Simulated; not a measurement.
# Run report: C$_{4}$H$_{8}$S, molecular dynamics

C$_{4}$H$_{8}$S, SMILES CCC=CS, computed with RKS r2SCAN-d4/6-31G*.

The geometry comes from this level: PBE0-D4/def2-TZVP. Figures and captions count atoms from 1; the log counts them from 0 in places.

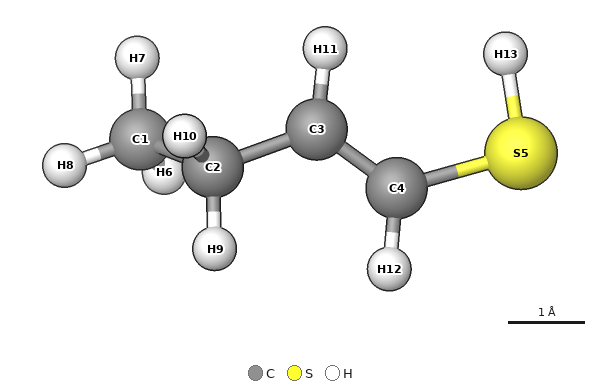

Fig. 1: The input geometry (ball-and-stick view, seen at a tilt; atoms are numbered from 1 in the order of the input). Bond lengths as drawn: C–C 1.33 to 1.52 Å, C–H 1.09 to 1.10 Å, C–S 1.75 Å and H–S 1.34 Å.

**Key numbers**

| quantity | value |
| --- | --- |
| outcome | finished |
| mean temperature over the second half | 600 K |
| trajectory | 30 steps, 60 fs |
| ensemble | nvt_langevin |
| temperature in the input | 1000 K |
| time step | 2 fs |
| potential energy (last step) | −15107.6909 eV |
| mean-field energy (last step) | −15107.6271 eV |
| dispersion energy (last step) | −0.0637 eV |
| SCF solution under orbital rotations (last step) | stable |
| largest force (length of the vector) (last step) | 4.501 eV/Å |
| dipole moment (last step) | 1.55 D |
| hardware | 4 threads of Intel Xeon, 15 GiB of memory available, shared host |
| wall time | 30 s (CPU time 1.9 min) |
| peak memory | 0.54 GiB |

**Remarks**

So short a trajectory is not equilibrated. The logged temperature at the start can lie below the typed one, since it is counted over all degrees of freedom. The temperature stays far from the 1000 K of the thermostat over the second half: the run isn't equilibrated.

**The input**
```yaml
crystal:
  periodic: [false, false, false]
  atoms:
    - {symbol: C, position_ang: [-1.624290, -0.862136, -0.437786]}
    - {symbol: C, position_ang: [-0.212071, -0.985272, 0.123568]}
    - {symbol: C, position_ang: [0.405985, 0.341576, 0.417996]}
    - {symbol: C, position_ang: [1.515147, 0.790608, -0.158799]}
    - {symbol: S, position_ang: [2.323969, 2.319932, 0.089433]}
    - {symbol: H, position_ang: [-1.620776, -0.317823, -1.384800]}
    - {symbol: H, position_ang: [-2.275707, -0.320473, 0.253236]}
    - {symbol: H, position_ang: [-2.066856, -1.845930, -0.610575]}
    - {symbol: H, position_ang: [0.422733, -1.536071, -0.577157]}
    - {symbol: H, position_ang: [-0.246009, -1.580748, 1.044417]}
    - {symbol: H, position_ang: [-0.112100, 0.968514, 1.142531]}
    - {symbol: H, position_ang: [2.041052, 0.178909, -0.887379]}
    - {symbol: H, position_ang: [1.469320, 2.814015, 1.000116]}
basis:
  gaussian: {orbitals: "6-31G*"}
hamiltonian: {xc: {name: r2SCAN}, dispersion: d4}
md: {timestep: 2 fs, n_steps: 30, ensemble: nvt_langevin, temperature: 1000, initial_velocities: maxwell_boltzmann, friction: 0.01, seed: 561}
```

Run as:
```bash
dft run in.yaml --threads 4 --pin off --events-out ev --progress --plain --max-ram 10444MiB
```

**What the program printed**
```
Functional definition: r2SCAN
  name "r2SCAN"
  cite "Furness, Kaplan, Ning, Perdew & Sun, J. Phys. Chem. Lett. 11, 8208 (2020) doi:10.1021/acs.jpclett.0c02405"
  cite "Furness, Kaplan, Ning, Perdew & Sun, J. Phys. Chem. Lett. 11, 9248 (2020) doi:10.1021/acs.jpclett.0c03077"
  parent r2scan
  parameter k0 = 0.174
  parameter k1 = 0.065
  parameter a1 = 4.9479
  exchange = r2scan_x(k0 = k0, k1 = k1, a1 = a1)
  correlation = r2scan_c
1230 factors; their error is unknown
mean field evaluation 1: about -15100.6866 eV, gradient 5.8e1 eV
mean field evaluation 2: about -15091.0643 eV, gradient 8.2e1 eV
mean field evaluation 4: about -15109.1234 eV, gradient 8.4e0 eV
mean field evaluation 8: about -15109.3085 eV, gradient 1.9e-1 eV
mean field evaluation 16: about -15109.2142 eV, gradient 2.8e-4 eV
mean field -15109.21423408 eV, -555.2533817092 hartree, gradient 2.7e-5 eV, S^2 0.000000; 0 other end points of the search recorded, 0 dependent functions left out
the calculation of the forces begins
reference -15109.21424256 eV, -555.2533820209 hartree; 24, 24 occupied and 71, 71 virtual orbitals, 1230 factors
md step     0: t =     0.00 fs  T =   923.1 K  F+E_penalty+E_count = -15109.28059399 eV  E_kin = 1.551120 eV  (29 SCF iters)
these checks for a lower state are left out or cut short: starts, cluster_reference, orbital_swaps, neighbouring_geometries, increment
1230 factors; their error is unknown
mean field -15108.31969661 eV, -555.2205080637 hartree, gradient 1.6e-5 eV, S^2 0.000000; 0 other end points of the search recorded, 0 dependent functions left out
the calculation of the forces begins
reference -15108.31970503 eV, -555.2205083731 hartree; 24, 24 occupied and 71, 71 virtual orbitals, 1230 factors
md step     1: t =     2.00 fs  T =   549.1 K  F+E_penalty+E_count = -15108.38589231 eV  E_kin = 0.922707 eV  (30 SCF iters, 5 dispersion substeps)
[... from here on the SCF iterations and repeated set-up lines of each step are left out, up to the last step ...]
md step     2: t =     4.00 fs  T =   599.8 K  F+E_penalty+E_count = -15108.80110299 eV  E_kin = 1.007832 eV  (30 SCF iters, 5 dispersion substeps)
md step     3: t =     6.00 fs  T =   441.1 K  F+E_penalty+E_count = -15108.38110276 eV  E_kin = 0.741205 eV  (31 SCF iters, 5 dispersion substeps)
md step     4: t =     8.00 fs  T =   324.9 K  F+E_penalty+E_count = -15107.97979279 eV  E_kin = 0.546033 eV  (32 SCF iters, 5 dispersion substeps)
md step     5: t =    10.00 fs  T =   652.7 K  F+E_penalty+E_count = -15108.63356155 eV  E_kin = 1.096792 eV  (31 SCF iters, 5 dispersion substeps)
md step     6: t =    12.00 fs  T =   537.9 K  F+E_penalty+E_count = -15108.38569322 eV  E_kin = 0.903915 eV  (30 SCF iters, 5 dispersion substeps)
md step     7: t =    14.00 fs  T =   581.7 K  F+E_penalty+E_count = -15108.48366625 eV  E_kin = 0.977518 eV  (31 SCF iters, 5 dispersion substeps)
md step     8: t =    16.00 fs  T =   631.2 K  F+E_penalty+E_count = -15108.66734932 eV  E_kin = 1.060584 eV  (30 SCF iters, 5 dispersion substeps)
md step     9: t =    18.00 fs  T =   451.8 K  F+E_penalty+E_count = -15108.16643517 eV  E_kin = 0.759172 eV  (31 SCF iters, 5 dispersion substeps)
md step    10: t =    20.00 fs  T =   596.8 K  F+E_penalty+E_count = -15108.39541935 eV  E_kin = 1.002919 eV  (30 SCF iters, 5 dispersion substeps)
md step    11: t =    22.00 fs  T =   664.9 K  F+E_penalty+E_count = -15108.45889834 eV  E_kin = 1.117339 eV  (31 SCF iters, 5 dispersion substeps)
md step    12: t =    24.00 fs  T =   565.8 K  F+E_penalty+E_count = -15108.33016546 eV  E_kin = 0.950812 eV  (30 SCF iters, 5 dispersion substeps)
md step    13: t =    26.00 fs  T =   645.3 K  F+E_penalty+E_count = -15108.56758948 eV  E_kin = 1.084283 eV  (30 SCF iters, 5 dispersion substeps)
md step    14: t =    28.00 fs  T =   498.9 K  F+E_penalty+E_count = -15108.17538636 eV  E_kin = 0.838293 eV  (30 SCF iters, 5 dispersion substeps)
md step    15: t =    30.00 fs  T =   623.7 K  F+E_penalty+E_count = -15108.38749321 eV  E_kin = 1.048071 eV  (31 SCF iters, 5 dispersion substeps)
md step    16: t =    32.00 fs  T =   569.1 K  F+E_penalty+E_count = -15108.41002095 eV  E_kin = 0.956299 eV  (31 SCF iters, 5 dispersion substeps)
md step    17: t =    34.00 fs  T =   444.5 K  F+E_penalty+E_count = -15107.92594797 eV  E_kin = 0.746890 eV  (30 SCF iters, 5 dispersion substeps)
md step    18: t =    36.00 fs  T =   597.8 K  F+E_penalty+E_count = -15108.33506515 eV  E_kin = 1.004562 eV  (30 SCF iters, 5 dispersion substeps)
md step    19: t =    38.00 fs  T =   439.8 K  F+E_penalty+E_count = -15107.91271542 eV  E_kin = 0.739043 eV  (49 SCF iters, 5 dispersion substeps)
md step    20: t =    40.00 fs  T =   531.9 K  F+E_penalty+E_count = -15108.07232369 eV  E_kin = 0.893819 eV  (31 SCF iters, 5 dispersion substeps)
md step    21: t =    42.00 fs  T =   735.4 K  F+E_penalty+E_count = -15108.65565415 eV  E_kin = 1.235695 eV  (30 SCF iters, 5 dispersion substeps)
md step    22: t =    44.00 fs  T =   674.2 K  F+E_penalty+E_count = -15108.35173198 eV  E_kin = 1.132971 eV  (31 SCF iters, 5 dispersion substeps)
md step    23: t =    46.00 fs  T =   688.2 K  F+E_penalty+E_count = -15108.45852260 eV  E_kin = 1.156389 eV  (31 SCF iters, 5 dispersion substeps)
md step    24: t =    48.00 fs  T =   554.2 K  F+E_penalty+E_count = -15108.14642511 eV  E_kin = 0.931321 eV  (31 SCF iters, 5 dispersion substeps)
md step    25: t =    50.00 fs  T =   514.9 K  F+E_penalty+E_count = -15107.89880560 eV  E_kin = 0.865170 eV  (30 SCF iters, 5 dispersion substeps)
md step    26: t =    52.00 fs  T =   667.6 K  F+E_penalty+E_count = -15108.18528811 eV  E_kin = 1.121835 eV  (31 SCF iters, 5 dispersion substeps)
md step    27: t =    54.00 fs  T =   531.4 K  F+E_penalty+E_count = -15107.80642523 eV  E_kin = 0.893035 eV  (30 SCF iters, 5 dispersion substeps)
md step    28: t =    56.00 fs  T =   596.4 K  F+E_penalty+E_count = -15107.91409319 eV  E_kin = 1.002226 eV  (31 SCF iters, 5 dispersion substeps)
md step    29: t =    58.00 fs  T =   748.5 K  F+E_penalty+E_count = -15107.81735086 eV  E_kin = 1.257794 eV  (31 SCF iters, 5 dispersion substeps)
these checks for a lower state are left out or cut short: starts, cluster_reference, orbital_swaps, neighbouring_geometries, increment
1230 factors; their error is unknown
mean field -15107.62713597 eV, -555.1950569294 hartree, gradient 1.8e-5 eV, S^2 0.000000; 0 other end points of the search recorded, 0 dependent functions left out
the calculation of the forces begins
reference -15107.62714468 eV, -555.1950572496 hartree; 24, 24 occupied and 71, 71 virtual orbitals, 1230 factors
1230 factors; their error is unknown
mean field evaluation 256: about -15107.7220 eV, gradient 4.8e-1 eV
mean field -15107.62713597 eV, -555.1950569294 hartree, gradient 1.7e-5 eV, S^2 0.000000; 1 other end points of the search recorded, 0 dependent functions left out
the calculation of the forces begins
reference -15107.62714468 eV, -555.1950572496 hartree; 24, 24 occupied and 71, 71 virtual orbitals, 1230 factors
md step    30: t =    60.00 fs  T =   684.7 K  F+E_penalty+E_count = -15107.69087146 eV  E_kin = 1.150582 eV  (50 SCF iters, 5 dispersion substeps)
```

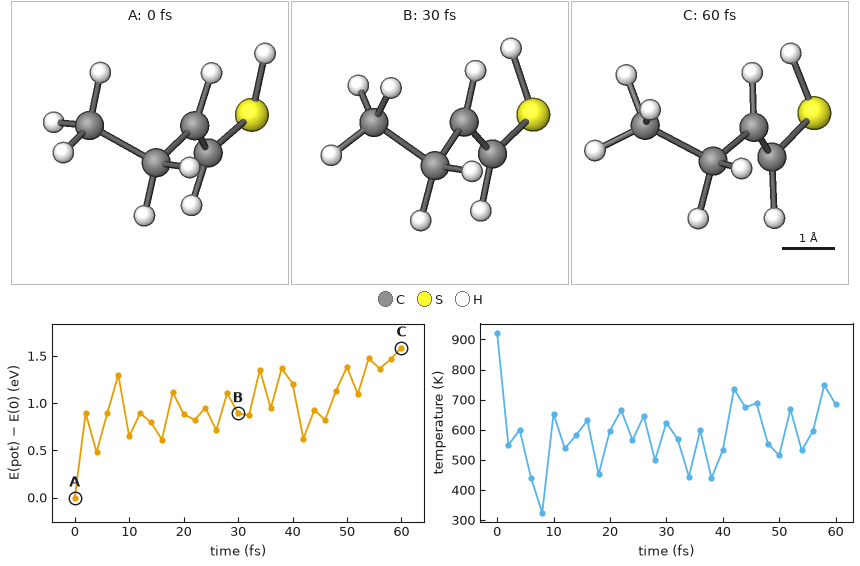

Fig. 2: Frames of the molecular dynamics (ball-and-stick, seen at a tilt) above the curves, on which the letters mark them. The trajectory kept here has 31 frames over 60 fs. The temperature starts at 923 K, ranges from 325 to 923 K and averages 600 K over the second half. The potential energy ends 1.590 eV above its first value. After an unweighted best fit of the last frame on the first, the root-mean-square displacement is 0.61 Å, and H6 has moved furthest (1.15 Å).

```
Total energy: -15107.69088017 eV, -555.1973994857 hartree
Atom 0 at    -1.903990    -0.915067    -0.720557 Å, force    -1.688603     0.245003     0.630061 eV/Å
Atom 1 at    -0.461835    -0.964790    -0.029454 Å, force     1.861770     0.946532    -3.987546 eV/Å
Atom 2 at     0.329351     0.370148     0.334029 Å, force    -1.705392    -2.337286    -1.504990 eV/Å
Atom 3 at     1.570204     0.699318     0.004982 Å, force     4.050604    -1.424128    -0.497566 eV/Å
Atom 4 at     2.363873     2.288022     0.387726 Å, force    -1.260496    -0.703839    -0.349427 eV/Å
Atom 5 at    -2.424662     0.029918    -0.908831 Å, force     0.767220     1.037624     0.752327 eV/Å
Atom 6 at    -2.763910    -1.424093    -0.087523 Å, force     2.036205     0.311813    -1.153486 eV/Å
Atom 7 at    -1.980440    -1.224881    -1.770833 Å, force     0.595364    -1.035968     0.241138 eV/Å
Atom 8 at     0.290219    -1.572676    -0.746325 Å, force    -1.717074     1.148384     1.463728 eV/Å
Atom 9 at    -0.660114    -1.599805     0.758438 Å, force     0.214595    -1.205384     2.468984 eV/Å
Atom 10 at    -0.299195     1.170289     0.598791 Å, force    -1.021135     1.103321     0.891187 eV/Å
Atom 11 at     2.451531    -0.021637    -0.390770 Å, force    -2.507736     1.261801     0.815790 eV/Å
Atom 12 at     1.111467     2.778364     0.540383 Å, force     0.374679     0.652127     0.229800 eV/Å
Dipole moment:    -0.300209    -0.112336    -0.042761 e Å
```

**Trajectory as extended XYZ (Å, eV, eV/Å), 8 of the 31 frames kept, from step=0 to step=30**
```
13
Properties=species:S:1:pos:R:3:forces:R:3 step=0 time_fs=0.0 energy=-15109.28059 temperature=923.1
C    -1.6243   -0.8621   -0.4378   -0.1094   0.0094  -0.0492
C    -0.2121   -0.9853    0.1236    0.0764  -0.0748   0.0295
C     0.4060    0.3416    0.4180   -0.3952  -0.0693   0.2572
C     1.5151    0.7906   -0.1588    0.3219  -0.0742  -0.2917
S     2.3240    2.3199    0.0894    0.3216   0.3106  -0.0666
H    -1.6208   -0.3178   -1.3848    0.0064   0.0775  -0.1239
H    -2.2757   -0.3205    0.2532   -0.0901   0.0748   0.0948
H    -2.0669   -1.8459   -0.6106   -0.0617  -0.1383  -0.0215
H     0.4227   -1.5361   -0.5772    0.0842  -0.0907  -0.1054
H    -0.2460   -1.5807    1.0444   -0.0159  -0.1056   0.1344
H    -0.1121    0.9685    1.1425   -0.1054   0.0821   0.1169
H     2.0411    0.1789   -0.8874    0.0811  -0.0623  -0.0934
H     1.4693    2.8140    1.0001   -0.1140   0.0608   0.1189
13
Properties=species:S:1:pos:R:3:forces:R:3 step=4 time_fs=8.0 energy=-15107.97979 temperature=324.9
C    -1.6610   -0.8323   -0.4360   -0.6962   3.1543  -1.0836
C    -0.2261   -0.9628    0.0534    1.1923  -0.7761  -0.7965
C     0.3840    0.3479    0.4318    0.9654  -1.0686  -2.5519
C     1.5052    0.7828   -0.1681    2.0156  -0.8083   0.6249
S     2.3419    2.2864    0.1477   -0.5799   1.9970   0.9671
H    -1.5318   -0.1009   -1.3182   -0.9027  -0.9412   0.9224
H    -2.5319   -0.3722    0.2651    2.4238  -1.0599  -1.1440
H    -1.9903   -1.7607   -0.8293   -0.6414  -1.0707  -0.3900
H     0.4987   -1.6351   -0.6562   -1.8587   1.7844   1.2933
H    -0.2864   -1.5049    0.9417    0.1080  -1.5625   1.9515
H    -0.2410    1.0235    0.9407   -0.7764   0.9627   0.9194
H     2.3524    0.1179   -0.6546   -2.2760   0.9453   0.5606
H     1.4416    3.0947    0.9824    1.0263  -1.5565  -1.2733
13
Properties=species:S:1:pos:R:3:forces:R:3 step=9 time_fs=18.0 energy=-15108.16643 temperature=451.8
C    -1.6907   -0.8068   -0.5129   -1.0466   2.5316   2.7864
C    -0.2699   -0.9885    0.0917    1.7981   0.8862  -5.4369
C     0.3306    0.3782    0.3745   -0.1695  -1.0468  -1.0483
C     1.5063    0.7831   -0.1178    1.4774  -2.8736   0.5889
S     2.3697    2.2482    0.2272   -0.1904   1.0772   0.0734
H    -1.8681    0.1155   -1.2122    0.7710  -1.4175   1.4394
H    -2.2997   -0.6426    0.5060    0.4136  -0.0747  -2.4450
H    -2.1188   -1.6295   -1.0270   -0.2168  -1.2930  -0.3542
H     0.4174   -1.5001   -0.7838   -1.2984   0.9851   2.1497
H    -0.2398   -1.6286    0.9104   -0.2546  -1.3421   1.7346
H    -0.3570    1.0744    0.7754   -0.7443   0.9851   0.7870
H     2.2014   -0.1160   -0.4367   -1.0996   2.1375   0.0930
H     1.3415    2.9663    0.8202    0.5601  -0.5550  -0.3681
13
Properties=species:S:1:pos:R:3:forces:R:3 step=13 time_fs=26.0 energy=-15108.56759 temperature=645.3
C    -1.7182   -0.7704   -0.5163    0.0128  -0.2321   2.5532
C    -0.2971   -1.0038    0.0477    0.6098  -0.1032  -1.3443
C     0.2294    0.3690    0.2747    2.0561   1.3251   1.2979
C     1.5244    0.7021   -0.0173    0.0607  -1.2559  -1.0452
S     2.3984    2.2353    0.2583    1.3687  -1.6089  -0.7042
H    -1.8136    0.2496   -0.9378   -0.0870  -0.8094  -0.3010
H    -2.2976   -0.8125    0.4309   -0.5182   0.4280  -0.6076
H    -2.0669   -1.6038   -1.0893   -0.3482  -0.2902  -0.9666
H     0.3598   -1.4775   -0.7265   -0.3404   0.1500   0.4673
H    -0.2275   -1.6771    0.9531   -0.4369   0.6963  -0.6705
H    -0.4095    1.1185    0.8348    0.5690  -0.8588  -0.5793
H     2.1746   -0.0351   -0.6190   -0.9794   1.0099   1.1461
H     1.3163    2.8347    0.5483   -1.9670   1.5492   0.7544
13
Properties=species:S:1:pos:R:3:forces:R:3 step=17 time_fs=34.0 energy=-15107.92595 temperature=444.5
C    -1.7341   -0.7809   -0.4603    1.0324  -1.2287  -5.3444
C    -0.2942   -0.9905   -0.0375   -3.0085   1.3856   5.1852
C     0.2272    0.3852    0.2333    0.6828  -0.7650   1.5986
C     1.5269    0.6468    0.0706   -1.3307   3.7873   0.9501
S     2.4126    2.2333    0.2853   -2.0362   0.5075   0.3193
H    -1.8656    0.1915   -0.8989    0.1032   0.9288  -0.2187
H    -2.5054   -0.8733    0.1919   -2.0667  -0.6725   2.7268
H    -2.0071   -1.4261   -1.3786    0.3067   0.4211   1.3663
H     0.3009   -1.6059   -0.5797    1.8147  -1.7836  -2.2822
H    -0.3924   -1.5243    1.0272    0.5102   0.8130  -1.8310
H    -0.4623    0.9542    0.8978    0.6503   0.1731  -0.7536
H     2.1404    0.0955   -0.5159    1.8555  -2.4047  -1.6512
H     1.2610    3.0908    0.4141    1.4862  -1.1619  -0.0651
13
Properties=species:S:1:pos:R:3:forces:R:3 step=21 time_fs=42.0 energy=-15108.65565 temperature=735.4
C    -1.7984   -0.8168   -0.5206   -0.7308   0.1358  -1.3563
C    -0.3460   -0.9636   -0.0289   -0.3376  -0.6013   0.2211
C     0.2857    0.3411    0.2559   -1.1205   1.6027   1.2464
C     1.5472    0.7217    0.1031   -1.3849   1.0454   0.1670
S     2.3907    2.2337    0.3194    0.3542   0.7984   0.2257
H    -2.0181    0.2231   -0.8045    0.1790   0.0697   0.1266
H    -2.6352   -1.0881    0.1860    1.0606  -0.2078  -0.5556
H    -1.8848   -1.3484   -1.5037   -0.3992   0.0049   0.8743
H     0.2530   -1.6457   -0.6555   -0.0548   0.4261  -0.1843
H    -0.4149   -1.4914    0.9071    0.0920  -0.4711   0.8672
H    -0.4022    1.0526    0.7723    0.2728  -0.3162  -0.4805
H     2.1595    0.0196   -0.3248    2.0749  -1.6490  -1.1465
H     1.4289    3.2130    0.4043   -0.0058  -0.8374  -0.0051
13
Properties=species:S:1:pos:R:3:forces:R:3 step=26 time_fs=52.0 energy=-15108.18529 temperature=667.6
C    -1.8838   -0.8403   -0.6685    0.3858  -3.1431   2.4817
C    -0.4254   -0.9643   -0.0072    0.8251   0.5339  -1.9795
C     0.3150    0.3366    0.3334   -0.5918   1.0070  -1.4243
C     1.5907    0.7439    0.0508   -1.5515  -0.7571   1.0302
S     2.3651    2.2520    0.3644    1.0225   0.4549  -0.0508
H    -2.2079    0.1881   -0.7294   -0.4511   0.1738  -0.3125
H    -2.4480   -1.4655    0.1310   -0.1552   1.6240  -1.2052
H    -2.0484   -1.5210   -1.5658    0.6123   1.4714   0.5271
H     0.1541   -1.5293   -0.7429    0.4961  -0.0226   0.0129
H    -0.4381   -1.6069    0.8508   -0.3424  -0.3676   0.8505
H    -0.4148    1.1579    0.5256    0.5504  -0.3100   0.3930
H     2.4260    0.1429   -0.1884    0.3875  -1.6917  -0.5980
H     1.2824    2.9606    0.4827   -1.1877   1.0272   0.2747
13
Properties=species:S:1:pos:R:3:forces:R:3 step=30 time_fs=60.0 energy=-15107.69087 temperature=684.7
C    -1.9040   -0.9151   -0.7206   -1.6886   0.2450   0.6301
C    -0.4618   -0.9648   -0.0295    1.8618   0.9465  -3.9875
C     0.3294    0.3701    0.3340   -1.7054  -2.3373  -1.5050
C     1.5702    0.6993    0.0050    4.0506  -1.4241  -0.4976
S     2.3639    2.2880    0.3877   -1.2605  -0.7038  -0.3494
H    -2.4247    0.0299   -0.9088    0.7672   1.0376   0.7523
H    -2.7639   -1.4241   -0.0875    2.0362   0.3118  -1.1535
H    -1.9804   -1.2249   -1.7708    0.5954  -1.0360   0.2411
H     0.2902   -1.5727   -0.7463   -1.7171   1.1484   1.4637
H    -0.6601   -1.5998    0.7584    0.2146  -1.2054   2.4690
H    -0.2992    1.1703    0.5988   -1.0211   1.1033   0.8912
H     2.4515   -0.0216   -0.3908   -2.5077   1.2618   0.8158
H     1.1115    2.7784    0.5404    0.3747   0.6521   0.2298
```
